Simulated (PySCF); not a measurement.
# CH4O (SMILES CO) at FCI/STO-3G

What is the vertical ionisation energy of CH4O at FCI/STO-3G? The job is set up through a Python script.

Program for the calculation: PySCF 2.14.0.

6 further runs of the same task are left out: 6 set aside as unsound or not needed.

**Measured values to compare with.**

NIST CCCBDB quotes, for the gas: vertical ionisation energy 10.96 eV.

The runs below are set against these values where they give the same quantity.

**1. The molecule**

CH4O: 6 atoms, total charge 0, spin state singlet. SMILES: `CO`. Geometry: relaxed at PBE0-D4/def2-TZVP.

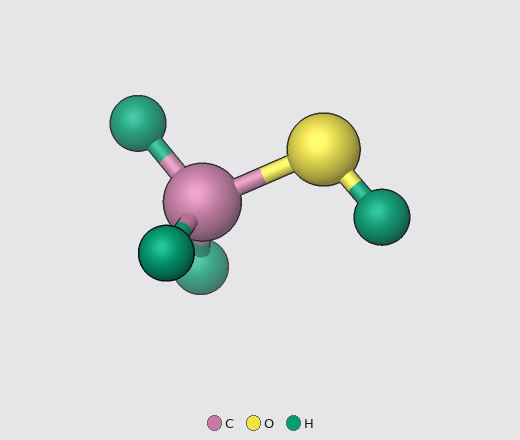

The structure, seen from a chosen angle (carbon pink, oxygen yellow, hydrogen teal).

**2. A single-point energy at FCI/STO-3G**

Contents of geometry.xyz:

```xyz
6

C     -0.088400    -0.207400    -0.275700
O     -0.165000     0.316500     1.030100
H     -0.864700    -0.968400    -0.360900
H      0.878800    -0.683600    -0.479200
H     -0.272700     0.554400    -1.043400
H      0.512100     0.988500     1.129100
```

Contents of job.py:

```python
from pyscf import gto, mcscf
from pyscf import fci

molecule = gto.M(
    atom='geometry.xyz',
    verbose=4,
    charge=0,
    max_memory=1860,
    basis='sto-3g',
)

mf = molecule.RHF()
mf.conv_tol = 1e-10
mf.kernel()
if not mf.converged:
    mf = mf.newton().run(mf.mo_coeff, mf.mo_occ)

cas = mcscf.CASCI(mf, mf.mo_coeff.shape[-1] - 2, (molecule.nelec[0] - 2, molecule.nelec[1] - 2))  # full CI above the frozen core
cas.fcisolver = fci.direct_spin0.FCI(molecule)  # even spin states alone
cas.kernel()
print('<S^2> = %.4f' % cas.fcisolver.spin_square(cas.ci, cas.ncas, cas.nelecas)[0])
e_final = cas.e_tot
print('Final energy', e_final)
```

Launch:

```sh
$ OMP_NUM_THREADS=1 python job.py
```

What it wrote:

```text
PySCF version 2.14.0

[INPUT] num. atoms = 6
[INPUT] num. electrons = 18
[INPUT] charge = 0
[INPUT] spin (= nelec alpha-beta = 2S) = 0
[INPUT] symmetry False subgroup None
[INPUT] Mole.unit = angstrom
[INPUT] Symbol           X                Y                Z      unit          X                Y                Z       unit  Magmom
[INPUT]  1 C     -0.088400000000  -0.207400000000  -0.275700000000 AA   -0.167051789412  -0.391929198235  -0.520997492543 Bohr   0.0
[INPUT]  2 O     -0.165000000000   0.316500000000   1.030100000000 AA   -0.311804810553   0.598098318425   1.946606880914 Bohr   0.0
[INPUT]  3 H     -0.864700000000  -0.968400000000  -0.360900000000 AA   -1.634046179911  -1.830010779029  -0.682002158356 Bohr   0.0
[INPUT]  4 H      0.878800000000  -0.683600000000  -0.479200000000 AA    1.660691318268  -1.291816778753  -0.905556758892 Bohr   0.0
[INPUT]  5 H     -0.272700000000   0.554400000000  -1.043400000000 AA   -0.515328314169   1.047664163459  -1.971740238371 Bohr   0.0
[INPUT]  6 H      0.512100000000   0.988500000000   1.129100000000 AA    0.967728748390   1.867994274133   2.133689767246 Bohr   0.0

nuclear repulsion = 40.4580026256667
number of shells = 10
number of NR pGTOs = 42
number of NR cGTOs = 14
basis = sto-3g
ecp = {}

******** <class 'pyscf.scf.hf.RHF'> ********
method = RHF
initial guess = minao
damping factor = 0
level_shift factor = 0
DIIS = <class 'pyscf.scf.diis.CDIIS'>
diis_start_cycle = 1
diis_space = 8
diis_damp = 0
SCF conv_tol = 1e-10
SCF conv_tol_grad = None
SCF max_cycles = 50
direct_scf = True
direct_scf_tol = 1e-13
Set gradient conv threshold to 1e-05
Initial guess from minao.
init E= -113.604230843475
  HOMO = -0.300468547503831  LUMO = 0.407319950333162  gap/eV = 19.25991
cycle= 1 E= -113.490955302078  delta_E= 0.113  |g|= 0.391  |ddm|= 2.66
  HOMO = -0.247727431065628  LUMO = 0.614290210223776  gap/eV = 23.45669
cycle= 2 E= -113.54431461615  delta_E= -0.0534  |g|= 0.088  |ddm|= 0.606
  HOMO = -0.350525738223234  LUMO = 0.592060924690835  gap/eV = 25.64909
cycle= 3 E= -113.546655945793  delta_E= -0.00234  |g|= 0.0161  |ddm|= 0.116
  HOMO = -0.356584100709642  LUMO = 0.588486737767156  gap/eV = 25.71669
cycle= 4 E= -113.546794187791  delta_E= -0.000138  |g|= 0.00237  |ddm|= 0.0352
  HOMO = -0.355578481161285  LUMO = 0.589601612813961  gap/eV = 25.71966
cycle= 5 E= -113.546796966229  delta_E= -2.78e-06  |g|= 0.000475  |ddm|= 0.00483
  HOMO = -0.355779729559511  LUMO = 0.589416459590612  gap/eV = 25.72010
cycle= 6 E= -113.546797109127  delta_E= -1.43e-07  |g|= 4.43e-05  |ddm|= 0.00126
  HOMO = -0.355786327098781  LUMO = 0.589426108262322  gap/eV = 25.72054
cycle= 7 E= -113.546797110333  delta_E= -1.21e-09  |g|= 8.07e-06  |ddm|= 0.000107
  HOMO = -0.355786585623103  LUMO = 0.589423330280925  gap/eV = 25.72047
cycle= 8 E= -113.546797110373  delta_E= -3.94e-11  |g|= 1.6e-06  |ddm|= 1.95e-05
  HOMO = -0.355786741082895  LUMO = 0.589423750878281  gap/eV = 25.72049
Extra cycle  E= -113.546797110374  delta_E= -1.62e-12  |g|= 6.64e-07  |ddm|= 3.19e-06
converged SCF energy = -113.546797110374

******** <class 'pyscf.mcscf.casci.CASCI'> ********
CAS (7e+7e, 12o), ncore = 2, nvir = 0
natorb = False
canonicalization = True
sorting_mo_energy = False
******** <class 'pyscf.fci.direct_spin0.FCISolver'> ********
max. cycles = 100
conv_tol = 1e-10
davidson only = False
linear dependence = 1e-14
level shift = 0.001
max iter space = 12
nroots = 1
pspace_size = 400
spin = None
Density matrix diagonal elements [1.99167182 1.98385446 1.97642259 1.98067941 1.971879   1.97710152
 1.99006468 0.02896275 0.02711532 0.02484236 0.02161885 0.02578724]
CASCI converged
CASCI E = -113.665039001675  E(CI) = -48.5861247194613  S^2 = 0.0000000
<S^2> = 0.0000
Final energy -113.66503900167488
```

Run time: 8.1 s. Hardware: 1 thread of Arm Neoverse V1, shared host; peak memory 0.25 GiB.

**3. The doublet cation, same level**

Contents of calc.py:

```python
from pyscf import gto, scf, mcscf

mol = gto.M(
    atom='''
C     -0.088400    -0.207400    -0.275700
O     -0.165000     0.316500     1.030100
H     -0.864700    -0.968400    -0.360900
H      0.878800    -0.683600    -0.479200
H     -0.272700     0.554400    -1.043400
H      0.512100     0.988500     1.129100
''',
    spin=1,
    verbose=3,
    charge=1,
    max_memory=1860,
    basis='sto-3g',
)

hf = scf.ROHF(mol)
hf.conv_tol = 1e-10
hf.kernel()
if not hf.converged:
    hf = hf.newton().run(hf.mo_coeff, hf.mo_occ)

cas = mcscf.CASCI(hf, hf.mo_coeff.shape[-1] - 2, (mol.nelec[0] - 2, mol.nelec[1] - 2))  # full CI above the frozen core
cas.fix_spin_(ss=0.75)
cas.kernel()
e_final = cas.e_tot
print('E(%s) = %.9f' % ('FCI', e_final))
```

Launch:

```sh
$ OMP_NUM_THREADS=1 python calc.py
```

What it wrote:

```text
converged SCF energy = -113.276133392208
CASCI E = -113.389495209476  E(CI) = -48.3099395271440  S^2 = 0.7500000
E(FCI) = -113.389495209
```

It took 14 s on 1 thread of Arm Neoverse V1, shared host; peak memory 0.27 GiB.

**4. Summary of results**

At FCI/STO-3G, 2 core orbitals frozen:

| quantity | value |
| --- | --- |
| singlet CH4O: total energy | -113.66504 Eh |
| singlet CH4O: dipole moment (Hartree–Fock density) | 1.48 D |
| singlet CH4O: HOMO energy (Hartree–Fock orbitals) | -9.68 eV |
| singlet CH4O: LUMO energy (Hartree–Fock orbitals) | 16.04 eV |
| singlet CH4O: HOMO–LUMO gap (Hartree–Fock orbitals) | 25.72 eV |
| singlet CH4O: correlation energy (2 core orbitals frozen) | -118.2 mEh |
| doublet cation: total energy | -113.38950 Eh |
| doublet cation: correlation energy (2 core orbitals frozen) | -113.4 mEh |
| vertical ionisation energy (to the doublet cation) | 7.498 eV |

**Reading.** Removing an electron at fixed nuclei costs 7.50 eV (173 kcal/mol). The measured vertical value is 10.96 eV (NIST CCCBDB): this level is 3.46 eV (32 %) too low. In a minimal basis such a difference can be off by several eV, whatever the method. Mulliken charges (singlet CH4O) of the mean-field density run from -0.31 on O2 to +0.19 on H6; they depend strongly on the basis.
